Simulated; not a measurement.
**GaPNH (singlet): RKS PBE0, RPA-PBE over a scan of the distance Ga1–P2, cc-pVDZ**

Aim: run GaPNH (singlet) with these functionals over a scan of the distance Ga1–P2, and hold them against the top wave-function level at the same points.

Method: cc-pVDZ, all electrons in the functionals, frozen cores in the correlation of double hybrids and RPA; program: unnamed code, Gaussian basis.

Plan: RKS PBE0, RPA-PBE, at 2.279 Å; 2.643 Å; 2.869 Å; 3.233 Å; 3.506 Å; 3.902 Å; 4.699 Å; 5.405 Å; 6.253 Å; 7.694 Å; 9.539 Å.

23 further runs of the same task are left out: 2 for a known fault of the program, 19 that didn't finish, 2 set aside as unsound or not needed.

## 1. What is computed

The geometry derives from a PBE0/def2-TZVP stationary point (not a proven minimum). One bond is set to the value named and the two fragments are kept rigid. No spin-orbit coupling is included. The filled d shell of Ga may be among the frozen orbitals whatever the setting's name suggests; the logs give the count.

4 atoms, charge 0, spin multiplicity 1.

Atoms are counted from 1 here; the program's logs count them from 0.

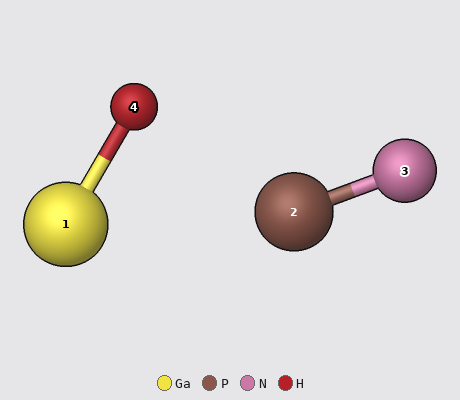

The geometry (gallium yellow, phosphorus brown, nitrogen pink, hydrogen red); atoms are numbered from 1 in the order of the file.

No dispersion term is added.

The geometry shown and the zero of energy belong to the point 2.869 Å. The yardstick, UCCSD(T), and other wave-function levels (R restricted, U unrestricted, valence and pair active spaces) come from earlier runs.

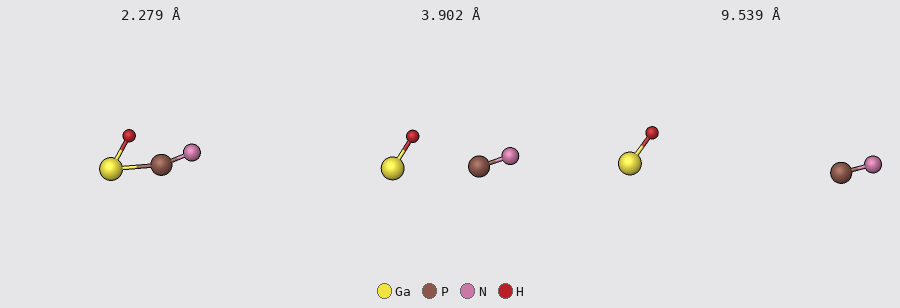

Three points of the scan; sticks are drawn by distance.

## 2. RKS PBE0, 2.279 Å

in.yaml reads:

```yaml
crystal:
  periodic: [false, false, false]
  atoms:
    - {symbol: Ga, position_ang: [-0.000001, -0.005852, 1.067623]}
    - {symbol: P, position_ang: [-0.000001, -0.133977, -1.207773]}
    - {symbol: N, position_ang: [0.000007, 0.226843, -2.647097]}
    - {symbol: H, position_ang: [0.000024, 1.369613, 0.048103]}
basis:
  gaussian: {orbitals: cc-pVDZ}
hamiltonian: {xc: {name: PBE0}}
```

Launch:

```sh
> dft run in.yaml --threads 1 --pin off --events-out ev --progress --plain --max-ram 2393MiB
```

Output:

```text
Functional definition: PBE0
  name "PBE0"
  cite "Adamo & Barone, J. Chem. Phys. 110, 6158 (1999) doi:10.1063/1.478522"
  cite "Perdew, Burke & Ernzerhof, Phys. Rev. Lett. 77, 3865 (1996) doi:10.1103/PhysRevLett.77.3865"
  parent pbe
  parameter a = 0.25
  parameter kappa = 0.804
  parameter beta = 0.06672455060314922
  exchange = (1 - a)*pbe_x(kappa = kappa, mu = beta*pi^2/3) + a*exact_x
  correlation = pbe_c(beta = beta)
695 factors; integrals over basis functions are off by at most 1.2e-3 eV
mean field evaluation 1: about -63147.9663 eV, gradient 6.1e1 eV
mean field evaluation 2: about -63019.8911 eV, gradient 1.6e2 eV
mean field evaluation 4: about -63156.3843 eV, gradient 1.2e1 eV
mean field evaluation 8: about -63156.9933 eV, gradient 9.4e-1 eV
mean field evaluation 16: about -63156.9963 eV, gradient 2.3e-4 eV
mean field -63156.99625919 eV, -2320.9768031756 hartree, gradient 1.8e-5 eV, S^2 0.000000; 0 other end points of the search recorded, 0 dependent functions left out
reference -63156.99628047 eV, -2320.9768039578 hartree; 27, 27 occupied and 37, 37 virtual orbitals, 695 factors
Total energy: -63156.99628047 eV, -2320.9768039578 hartree
```

Wall time 1.1 s (1 thread of Intel Xeon 6975P-C, shared host).

## 3. RKS PBE0, 2.643 Å

in.yaml reads:

```yaml
crystal:
  periodic: [false, false, false]
  atoms:
    - {symbol: Ga, position_ang: [0.000000, 0.002103, 1.208897]}
    - {symbol: P, position_ang: [-0.000003, -0.146486, -1.429923]}
    - {symbol: N, position_ang: [0.000005, 0.214334, -2.869247]}
    - {symbol: H, position_ang: [0.000027, 1.377568, 0.189377]}
basis:
  gaussian: {orbitals: cc-pVDZ}
hamiltonian: {xc: {name: PBE0}}
```

Launched as before.

Output:

```text
Functional definition: PBE0
  name "PBE0"
  cite "Adamo & Barone, J. Chem. Phys. 110, 6158 (1999) doi:10.1063/1.478522"
  cite "Perdew, Burke & Ernzerhof, Phys. Rev. Lett. 77, 3865 (1996) doi:10.1103/PhysRevLett.77.3865"
  parent pbe
  parameter a = 0.25
  parameter kappa = 0.804
  parameter beta = 0.06672455060314922
  exchange = (1 - a)*pbe_x(kappa = kappa, mu = beta*pi^2/3) + a*exact_x
  correlation = pbe_c(beta = beta)
694 factors; integrals over basis functions are off by at most 1.0e-3 eV
mean field evaluation 1: about -63148.3678 eV, gradient 6.1e1 eV
mean field evaluation 2: about -63022.8521 eV, gradient 1.5e2 eV
mean field evaluation 4: about -63156.6605 eV, gradient 1.4e1 eV
mean field evaluation 8: about -63157.4584 eV, gradient 8.2e-1 eV
mean field evaluation 16: about -63157.4612 eV, gradient 5.8e-4 eV
mean field -63157.46122153 eV, -2320.9938902266 hartree, gradient 6.0e-6 eV, S^2 0.000000; 0 other end points of the search recorded, 0 dependent functions left out
reference -63157.46124360 eV, -2320.9938910374 hartree; 27, 27 occupied and 37, 37 virtual orbitals, 694 factors
Total energy: -63157.46124360 eV, -2320.9938910374 hartree
```

It took 2.2 s on 1 thread of Intel Xeon 6975P-C, shared host.

## 4. RKS PBE0, 2.869 Å

in.yaml reads:

```yaml
crystal:
  periodic: [false, false, false]
  atoms:
    - {symbol: Ga, position_ang: [0.000013, -0.353433, 2.046784]}
    - {symbol: P, position_ang: [-0.000005, -0.514710, -0.817362]}
    - {symbol: N, position_ang: [0.000032, -0.153890, -2.256686]}
    - {symbol: H, position_ang: [-0.000039, 1.022032, 1.027264]}
basis:
  gaussian: {orbitals: cc-pVDZ}
hamiltonian: {xc: {name: PBE0}}
```

Same command.

Output:

```text
Functional definition: PBE0
  name "PBE0"
  cite "Adamo & Barone, J. Chem. Phys. 110, 6158 (1999) doi:10.1063/1.478522"
  cite "Perdew, Burke & Ernzerhof, Phys. Rev. Lett. 77, 3865 (1996) doi:10.1103/PhysRevLett.77.3865"
  parent pbe
  parameter a = 0.25
  parameter kappa = 0.804
  parameter beta = 0.06672455060314922
  exchange = (1 - a)*pbe_x(kappa = kappa, mu = beta*pi^2/3) + a*exact_x
  correlation = pbe_c(beta = beta)
694 factors; integrals over basis functions are off by at most 1.0e-3 eV
mean field evaluation 1: about -63148.4861 eV, gradient 6.1e1 eV
mean field evaluation 2: about -63025.5515 eV, gradient 1.5e2 eV
mean field evaluation 4: about -63156.6060 eV, gradient 1.6e1 eV
mean field evaluation 8: about -63157.5115 eV, gradient 7.8e-1 eV
mean field evaluation 16: about -63157.5141 eV, gradient 5.4e-4 eV
mean field -63157.51409221 eV, -2320.9958331882 hartree, gradient 3.9e-6 eV, S^2 0.000000; 0 other end points of the search recorded, 0 dependent functions left out
reference -63157.51411446 eV, -2320.9958340058 hartree; 27, 27 occupied and 37, 37 virtual orbitals, 694 factors
Total energy: -63157.51411446 eV, -2320.9958340058 hartree
```

Run time: 2.9 s. Hardware: 1 thread of Intel Xeon 6975P-C, shared host.

## 5. RKS PBE0, 3.233 Å

in.yaml reads:

```yaml
crystal:
  periodic: [false, false, false]
  atoms:
    - {symbol: Ga, position_ang: [0.000014, -0.343192, 2.228654]}
    - {symbol: P, position_ang: [-0.000006, -0.524951, -0.999232]}
    - {symbol: N, position_ang: [0.000031, -0.164131, -2.438556]}
    - {symbol: H, position_ang: [-0.000038, 1.032273, 1.209134]}
basis:
  gaussian: {orbitals: cc-pVDZ}
hamiltonian: {xc: {name: PBE0}}
```

Launched as before.

Output:

```text
Functional definition: PBE0
  name "PBE0"
  cite "Adamo & Barone, J. Chem. Phys. 110, 6158 (1999) doi:10.1063/1.478522"
  cite "Perdew, Burke & Ernzerhof, Phys. Rev. Lett. 77, 3865 (1996) doi:10.1103/PhysRevLett.77.3865"
  parent pbe
  parameter a = 0.25
  parameter kappa = 0.804
  parameter beta = 0.06672455060314922
  exchange = (1 - a)*pbe_x(kappa = kappa, mu = beta*pi^2/3) + a*exact_x
  correlation = pbe_c(beta = beta)
696 factors; integrals over basis functions are off by at most 1.0e-3 eV
mean field evaluation 1: about -63148.5704 eV, gradient 6.1e1 eV
mean field evaluation 2: about -63036.3975 eV, gradient 1.5e2 eV
mean field evaluation 4: about -63156.9748 eV, gradient 1.0e1 eV
mean field evaluation 8: about -63157.5082 eV, gradient 9.4e-1 eV
mean field evaluation 16: about -63157.5113 eV, gradient 1.5e-4 eV
mean field -63157.51126198 eV, -2320.9957291791 hartree, gradient 2.6e-5 eV, S^2 0.000000; 0 other end points of the search recorded, 0 dependent functions left out
reference -63157.51128464 eV, -2320.9957300118 hartree; 27, 27 occupied and 37, 37 virtual orbitals, 696 factors
Total energy: -63157.51128464 eV, -2320.9957300118 hartree
```

It took 1.4 s on 1 thread of Intel Xeon 6975P-C, shared host.

From 2.869 Å: +0.003 eV.

## 6. RKS PBE0, 3.506 Å

in.yaml reads:

```yaml
crystal:
  periodic: [false, false, false]
  atoms:
    - {symbol: Ga, position_ang: [0.000015, -0.335518, 2.364938]}
    - {symbol: P, position_ang: [-0.000007, -0.532625, -1.135516]}
    - {symbol: N, position_ang: [0.000030, -0.171805, -2.574840]}
    - {symbol: H, position_ang: [-0.000037, 1.039947, 1.345418]}
basis:
  gaussian: {orbitals: cc-pVDZ}
hamiltonian: {xc: {name: PBE0}}
```

The command is unchanged.

Output:

```text
Functional definition: PBE0
  name "PBE0"
  cite "Adamo & Barone, J. Chem. Phys. 110, 6158 (1999) doi:10.1063/1.478522"
  cite "Perdew, Burke & Ernzerhof, Phys. Rev. Lett. 77, 3865 (1996) doi:10.1103/PhysRevLett.77.3865"
  parent pbe
  parameter a = 0.25
  parameter kappa = 0.804
  parameter beta = 0.06672455060314922
  exchange = (1 - a)*pbe_x(kappa = kappa, mu = beta*pi^2/3) + a*exact_x
  correlation = pbe_c(beta = beta)
697 factors; integrals over basis functions are off by at most 1.0e-3 eV
mean field evaluation 1: about -63148.5599 eV, gradient 6.1e1 eV
mean field evaluation 2: about -63036.3341 eV, gradient 1.5e2 eV
mean field evaluation 4: about -63156.9545 eV, gradient 1.1e1 eV
mean field evaluation 8: about -63157.4910 eV, gradient 8.1e-1 eV
mean field evaluation 16: about -63157.4934 eV, gradient 1.7e-4 eV
mean field -63157.49344913 eV, -2320.9950745690 hartree, gradient 2.7e-5 eV, S^2 0.000000; 0 other end points of the search recorded, 0 dependent functions left out
reference -63157.49347230 eV, -2320.9950754204 hartree; 27, 27 occupied and 37, 37 virtual orbitals, 697 factors
Total energy: -63157.49347230 eV, -2320.9950754204 hartree
```

Wall time 1.4 s (1 thread of Intel Xeon 6975P-C, shared host).

From 2.869 Å: +0.021 eV.

## 7. RKS PBE0, 3.902 Å

in.yaml reads:

```yaml
crystal:
  periodic: [false, false, false]
  atoms:
    - {symbol: Ga, position_ang: [0.000016, -0.324386, 2.562625]}
    - {symbol: P, position_ang: [-0.000008, -0.543756, -1.333203]}
    - {symbol: N, position_ang: [0.000029, -0.182936, -2.772527]}
    - {symbol: H, position_ang: [-0.000036, 1.051079, 1.543105]}
basis:
  gaussian: {orbitals: cc-pVDZ}
hamiltonian: {xc: {name: PBE0}}
```

Same command.

Output:

```text
Functional definition: PBE0
  name "PBE0"
  cite "Adamo & Barone, J. Chem. Phys. 110, 6158 (1999) doi:10.1063/1.478522"
  cite "Perdew, Burke & Ernzerhof, Phys. Rev. Lett. 77, 3865 (1996) doi:10.1103/PhysRevLett.77.3865"
  parent pbe
  parameter a = 0.25
  parameter kappa = 0.804
  parameter beta = 0.06672455060314922
  exchange = (1 - a)*pbe_x(kappa = kappa, mu = beta*pi^2/3) + a*exact_x
  correlation = pbe_c(beta = beta)
698 factors; integrals over basis functions are off by at most 1.0e-3 eV
mean field evaluation 1: about -63148.5046 eV, gradient 6.1e1 eV
mean field evaluation 2: about -63035.4775 eV, gradient 1.5e2 eV
mean field evaluation 4: about -63156.7182 eV, gradient 1.4e1 eV
mean field evaluation 8: about -63157.4671 eV, gradient 7.3e-1 eV
mean field evaluation 16: about -63157.4692 eV, gradient 2.1e-4 eV
mean field -63157.46922630 eV, -2320.9941843962 hartree, gradient 3.4e-5 eV, S^2 0.000000; 0 other end points of the search recorded, 0 dependent functions left out
reference -63157.46925039 eV, -2320.9941852817 hartree; 27, 27 occupied and 37, 37 virtual orbitals, 698 factors
Total energy: -63157.46925039 eV, -2320.9941852817 hartree
```

Run time: 1 s. Hardware: 1 thread of Intel Xeon 6975P-C, shared host.

From 2.869 Å: +0.045 eV.

## 8. RKS PBE0, 4.699 Å

in.yaml reads:

```yaml
crystal:
  periodic: [false, false, false]
  atoms:
    - {symbol: Ga, position_ang: [0.000018, -0.301983, 2.960495]}
    - {symbol: P, position_ang: [-0.000011, -0.566160, -1.731073]}
    - {symbol: N, position_ang: [0.000026, -0.205340, -3.170397]}
    - {symbol: H, position_ang: [-0.000034, 1.073482, 1.940975]}
basis:
  gaussian: {orbitals: cc-pVDZ}
hamiltonian: {xc: {name: PBE0}}
```

Launched as before.

Output:

```text
Functional definition: PBE0
  name "PBE0"
  cite "Adamo & Barone, J. Chem. Phys. 110, 6158 (1999) doi:10.1063/1.478522"
  cite "Perdew, Burke & Ernzerhof, Phys. Rev. Lett. 77, 3865 (1996) doi:10.1103/PhysRevLett.77.3865"
  parent pbe
  parameter a = 0.25
  parameter kappa = 0.804
  parameter beta = 0.06672455060314922
  exchange = (1 - a)*pbe_x(kappa = kappa, mu = beta*pi^2/3) + a*exact_x
  correlation = pbe_c(beta = beta)
697 factors; integrals over basis functions are off by at most 1.1e-3 eV
mean field evaluation 1: about -63148.4173 eV, gradient 6.1e1 eV
mean field evaluation 2: about -63032.5040 eV, gradient 1.5e2 eV
mean field evaluation 4: about -63156.1804 eV, gradient 1.9e1 eV
mean field evaluation 8: about -63157.3643 eV, gradient 1.3e-1 eV
mean field evaluation 16: about -63157.4405 eV, gradient 7.1e-4 eV
mean field -63157.44050952 eV, -2320.9931290741 hartree, gradient 2.7e-5 eV, S^2 0.000000; 0 other end points of the search recorded, 0 dependent functions left out
reference -63157.44053492 eV, -2320.9931300075 hartree; 27, 27 occupied and 37, 37 virtual orbitals, 697 factors
Total energy: -63157.44053492 eV, -2320.9931300075 hartree
```

Wall time 0.96 s (1 thread of Intel Xeon 6975P-C, shared host).

From 2.869 Å: +0.074 eV.

## 9. RKS PBE0, 5.405 Å

in.yaml reads:

```yaml
crystal:
  periodic: [false, false, false]
  atoms:
    - {symbol: Ga, position_ang: [0.000021, -0.282137, 3.312937]}
    - {symbol: P, position_ang: [-0.000013, -0.586005, -2.083515]}
    - {symbol: N, position_ang: [0.000024, -0.225185, -3.522839]}
    - {symbol: H, position_ang: [-0.000031, 1.093328, 2.293417]}
basis:
  gaussian: {orbitals: cc-pVDZ}
hamiltonian: {xc: {name: PBE0}}
```

Launched as before.

Output:

```text
Functional definition: PBE0
  name "PBE0"
  cite "Adamo & Barone, J. Chem. Phys. 110, 6158 (1999) doi:10.1063/1.478522"
  cite "Perdew, Burke & Ernzerhof, Phys. Rev. Lett. 77, 3865 (1996) doi:10.1103/PhysRevLett.77.3865"
  parent pbe
  parameter a = 0.25
  parameter kappa = 0.804
  parameter beta = 0.06672455060314922
  exchange = (1 - a)*pbe_x(kappa = kappa, mu = beta*pi^2/3) + a*exact_x
  correlation = pbe_c(beta = beta)
696 factors; integrals over basis functions are off by at most 1.1e-3 eV
mean field evaluation 1: about -63148.3895 eV, gradient 6.1e1 eV
mean field evaluation 2: about -63029.9579 eV, gradient 1.4e2 eV
mean field evaluation 4: about -63155.5219 eV, gradient 2.5e1 eV
mean field evaluation 8: about -63157.3547 eV, gradient 2.1e-1 eV
mean field evaluation 16: about -63157.4307 eV, gradient 7.1e-4 eV
mean field -63157.43067735 eV, -2320.9927677484 hartree, gradient 3.1e-5 eV, S^2 0.000000; 0 other end points of the search recorded, 0 dependent functions left out
reference -63157.43070397 eV, -2320.9927687269 hartree; 27, 27 occupied and 37, 37 virtual orbitals, 696 factors
Total energy: -63157.43070397 eV, -2320.9927687269 hartree
```

It took 0.94 s on 1 thread of Intel Xeon 6975P-C, shared host.

From 2.869 Å: +0.083 eV.

## 10. RKS PBE0, 6.253 Å

in.yaml reads:

```yaml
crystal:
  periodic: [false, false, false]
  atoms:
    - {symbol: Ga, position_ang: [0.000023, -0.258300, 3.736266]}
    - {symbol: P, position_ang: [-0.000016, -0.609843, -2.506844]}
    - {symbol: N, position_ang: [0.000021, -0.249023, -3.946168]}
    - {symbol: H, position_ang: [-0.000029, 1.117165, 2.716746]}
basis:
  gaussian: {orbitals: cc-pVDZ}
hamiltonian: {xc: {name: PBE0}}
```

Same command.

Output:

```text
Functional definition: PBE0
  name "PBE0"
  cite "Adamo & Barone, J. Chem. Phys. 110, 6158 (1999) doi:10.1063/1.478522"
  cite "Perdew, Burke & Ernzerhof, Phys. Rev. Lett. 77, 3865 (1996) doi:10.1103/PhysRevLett.77.3865"
  parent pbe
  parameter a = 0.25
  parameter kappa = 0.804
  parameter beta = 0.06672455060314922
  exchange = (1 - a)*pbe_x(kappa = kappa, mu = beta*pi^2/3) + a*exact_x
  correlation = pbe_c(beta = beta)
696 factors; integrals over basis functions are off by at most 1.1e-3 eV
mean field evaluation 1: about -63148.3788 eV, gradient 6.1e1 eV
mean field evaluation 2: about -63028.1142 eV, gradient 1.4e2 eV
mean field evaluation 4: about -63154.8976 eV, gradient 3.0e1 eV
mean field evaluation 8: about -63157.4231 eV, gradient 1.2e0 eV
mean field evaluation 16: about -63157.4270 eV, gradient 1.1e-4 eV
mean field -63157.42699107 eV, -2320.9926322802 hartree, gradient 1.6e-5 eV, S^2 0.000000; 0 other end points of the search recorded, 0 dependent functions left out
reference -63157.42701967 eV, -2320.9926333312 hartree; 27, 27 occupied and 37, 37 virtual orbitals, 696 factors
Total energy: -63157.42701967 eV, -2320.9926333312 hartree
```

Wall time 0.84 s (1 thread of Intel Xeon 6975P-C, shared host).

From 2.869 Å: +0.087 eV.

## 11. RKS PBE0, 7.694 Å

in.yaml reads:

```yaml
crystal:
  periodic: [false, false, false]
  atoms:
    - {symbol: Ga, position_ang: [0.000028, -0.217793, 4.455627]}
    - {symbol: P, position_ang: [-0.000020, -0.650349, -3.226205]}
    - {symbol: N, position_ang: [0.000017, -0.289529, -4.665529]}
    - {symbol: H, position_ang: [-0.000024, 1.157672, 3.436107]}
basis:
  gaussian: {orbitals: cc-pVDZ}
hamiltonian: {xc: {name: PBE0}}
```

The command is unchanged.

Output:

```text
Functional definition: PBE0
  name "PBE0"
  cite "Adamo & Barone, J. Chem. Phys. 110, 6158 (1999) doi:10.1063/1.478522"
  cite "Perdew, Burke & Ernzerhof, Phys. Rev. Lett. 77, 3865 (1996) doi:10.1103/PhysRevLett.77.3865"
  parent pbe
  parameter a = 0.25
  parameter kappa = 0.804
  parameter beta = 0.06672455060314922
  exchange = (1 - a)*pbe_x(kappa = kappa, mu = beta*pi^2/3) + a*exact_x
  correlation = pbe_c(beta = beta)
696 factors; integrals over basis functions are off by at most 1.1e-3 eV
mean field evaluation 1: about -63148.3728 eV, gradient 6.1e1 eV
mean field evaluation 2: about -63027.0472 eV, gradient 1.4e2 eV
mean field evaluation 4: about -63154.6006 eV, gradient 3.2e1 eV
mean field evaluation 8: about -63157.4185 eV, gradient 1.3e0 eV
mean field evaluation 16: about -63157.4265 eV, gradient 1.2e-4 eV
mean field -63157.42650757 eV, -2320.9926145120 hartree, gradient 1.0e-5 eV, S^2 0.000000; 0 other end points of the search recorded, 0 dependent functions left out
reference -63157.42653884 eV, -2320.9926156612 hartree; 27, 27 occupied and 37, 37 virtual orbitals, 696 factors
Total energy: -63157.42653884 eV, -2320.9926156612 hartree
```

It took 0.81 s on 1 thread of Intel Xeon 6975P-C, shared host.

From 2.869 Å: +0.088 eV.

## 12. RKS PBE0, 9.539 Å

in.yaml reads:

```yaml
crystal:
  periodic: [false, false, false]
  atoms:
    - {symbol: Ga, position_ang: [0.000034, -0.165931, 5.376668]}
    - {symbol: P, position_ang: [-0.000026, -0.702212, -4.147246]}
    - {symbol: N, position_ang: [0.000011, -0.341392, -5.586570]}
    - {symbol: H, position_ang: [-0.000018, 1.209534, 4.357148]}
basis:
  gaussian: {orbitals: cc-pVDZ}
hamiltonian: {xc: {name: PBE0}}
```

The command is unchanged.

Output:

```text
Functional definition: PBE0
  name "PBE0"
  cite "Adamo & Barone, J. Chem. Phys. 110, 6158 (1999) doi:10.1063/1.478522"
  cite "Perdew, Burke & Ernzerhof, Phys. Rev. Lett. 77, 3865 (1996) doi:10.1103/PhysRevLett.77.3865"
  parent pbe
  parameter a = 0.25
  parameter kappa = 0.804
  parameter beta = 0.06672455060314922
  exchange = (1 - a)*pbe_x(kappa = kappa, mu = beta*pi^2/3) + a*exact_x
  correlation = pbe_c(beta = beta)
696 factors; integrals over basis functions are off by at most 1.1e-3 eV
mean field evaluation 1: about -63148.3691 eV, gradient 6.1e1 eV
mean field evaluation 2: about -63026.3701 eV, gradient 1.4e2 eV
mean field evaluation 4: about -63154.5278 eV, gradient 3.2e1 eV
mean field evaluation 8: about -63157.4189 eV, gradient 1.3e0 eV
mean field evaluation 16: about -63157.4268 eV, gradient 1.1e-4 eV
mean field -63157.42677281 eV, -2320.9926242594 hartree, gradient 1.0e-5 eV, S^2 0.000000; 0 other end points of the search recorded, 0 dependent functions left out
reference -63157.42680616 eV, -2320.9926254850 hartree; 27, 27 occupied and 37, 37 virtual orbitals, 696 factors
Total energy: -63157.42680616 eV, -2320.9926254850 hartree
```

Run time: 0.81 s. Hardware: 1 thread of Intel Xeon 6975P-C, shared host.

From 2.869 Å: +0.087 eV.

## 13. RPA-PBE, 2.279 Å

in.yaml reads:

```yaml
crystal:
  periodic: [false, false, false]
  atoms:
    - {symbol: Ga, position_ang: [-0.000001, -0.005852, 1.067623]}
    - {symbol: P, position_ang: [-0.000001, -0.133977, -1.207773]}
    - {symbol: N, position_ang: [0.000007, 0.226843, -2.647097]}
    - {symbol: H, position_ang: [0.000024, 1.369613, 0.048103]}
basis:
  gaussian: {orbitals: cc-pVDZ}
magnetization: {spin_polarized: true, initial_magnetization: 0}
hamiltonian: {xc: {name: PBE}}
correlation: {method: rpa, electrons: outside_noble_gas}
```

Same command.

Output, cut to the lines that bear on the results:

```text
Functional definition: PBE
  name "PBE"
  cite "Perdew, Burke & Ernzerhof, Phys. Rev. Lett. 77, 3865 (1996) doi:10.1103/PhysRevLett.77.3865"
  parent pbe
[...]
695 factors; integrals over basis functions are off by at most 1.2e-3 eV
[...]
mean field -63155.59671163 eV, -2320.9253707513 hartree, gradient 2.8e-6 eV, S^2 0.000000; 4 other end points of the search recorded, 0 dependent functions left out
20 core orbitals not correlated, not the lowest: weight in the atoms' cores, before any rotation towards them, 0.891 or more for the frozen orbitals, at most 0.116 for the correlated occupied ones
reference -63098.10458479 eV, -2318.8125740595 hartree; 7, 7 occupied and 37, 37 virtual orbitals, 695 factors
Total energy: -63113.60762477 eV, -2319.3823002706 hartree
```

Wall time 4.2 s (1 thread of Intel Xeon 6975P-C, shared host).

From the report: ⟨S²⟩ of the determinant 0.000 (pure singlet: 0.00).

(Continued in part 2 of 2.)
